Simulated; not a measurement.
# BN: what the fields show

Input

```
crystal:
  lattice:
    - [0.0, 2.7203797187, 2.4936477542]
    - [1.2974506555, 0.0, 2.4936477542]
    - [1.2974506555, 2.7203797187, 0.0]
  atoms:
    - { symbol: B, position: [0.0001022582, 0.0001022582, 0.9998977418] }
    - { symbol: "N", position: [0.6665977318, 0.6665977318, 0.3334022682] }
basis:
  ecutwfc: 520.0
kpoints:
  mp_grid: { grid: [12, 12, 12] }
hamiltonian:
  xc: pbe
  pseudopotentials: { kind: paw, paw: { folder: soft_1 } }
  dispersion: d3bj
scf:
  occupations: { method: gaussian, width: 0.05 }
output:
  forces: true
  stress: true
  eigenvalues: true
  write_density: true
  write_potential: true
  elf: true
  volumetric_format: npy
relax:
  adjacent_minimum: "off"
  f_tol: 0.01
  max_steps: 30
```

Command:

```sh
dft run input.yaml --threads 1 --pin off --max-ram 2048MiB --backend cpu --events-out ev --progress --plain --runs-dir out
```

Below, planes, directions and counts refer to the conventional cell (a = 2.59 Å, b = 5.44 Å, c = 4.99 Å, α = 90.00°, β = 90.00°, γ = 90.00°).

The fields are those of the relaxed geometry.

Space group Fmm2; a structure from a database of computed crystals, not necessarily the ambient phase; changed on purpose from its base cell (strain +e along x and -e along y +0.1100, strain +e along z and -e/2 along x and y +0.1500); computed pressure about −41 GPa in this cell; PAW files of the earlier set (soft_1).

Level of theory: DFT PBE+D3(BJ), scalar-relativistic, plane waves, PAW.

In a PAW calculation such maps are meaningful between the atoms, not at the nuclei.

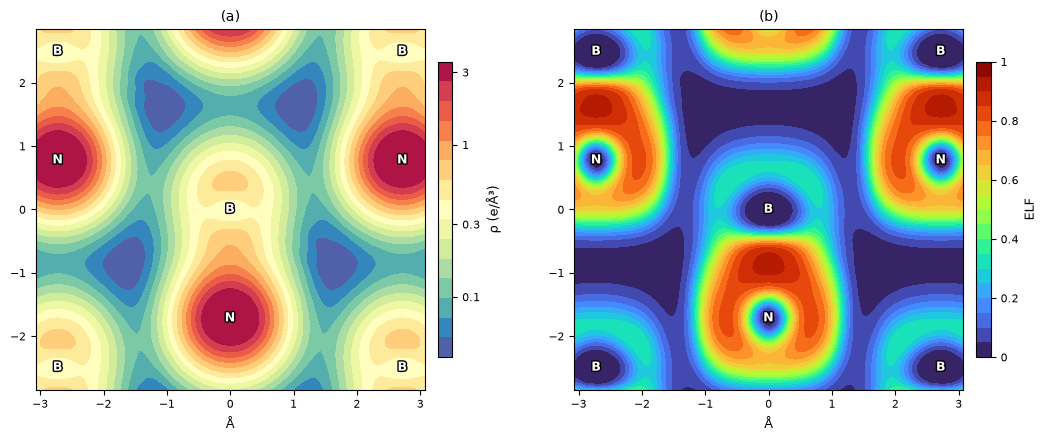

Figure 1. (a) valence charge density (pseudo); (b) electron localisation function on the (100) plane of the conventional cell.

Question: Interpret the plot.

Answer: The plane passes through B and N nuclei.
B–N (1.72 Å): the density is about 1 e/Å³ at the midpoint; the ELF peaks at about 0.90 between the atoms (a shared but strongly polarised pair).
Between the atoms the lowest density in this plane is 0.04 e/Å³.

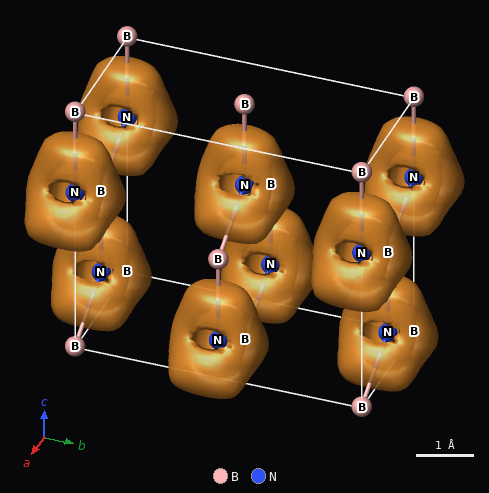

Figure 2. Isosurface of the ELF at 0.75 (orange), seen at an oblique angle. Core shells and regions of very low density are left out. Sticks mark near contacts.

Question: Describe the localisation domains.

Answer: The surface consists of four regions on N in which the atom's valence shell and bonds are merged, counted in one cell of 8 atoms. Regions shared between cells count once. Along the contacts the grid gives the following. B–N (1.51 Å): the ELF peaks at about 0.95 between the atoms; a polar covalent bond.

Question: Does the calculation make it a metal, or give it a gap?

Answer: It is gapped, with a Kohn–Sham gap of 1.7 eV on the k-point mesh (the band edges may lie off the mesh, which would make the gap smaller).

Time and hardware: the PBE+D3(BJ) relaxation behind this (2 atoms in its input) took 12 s of wall time on one thread of AMD EPYC 9R45 (Zen 5), with a peak memory of 0.45 GiB. The host was shared, and the program was a development build.
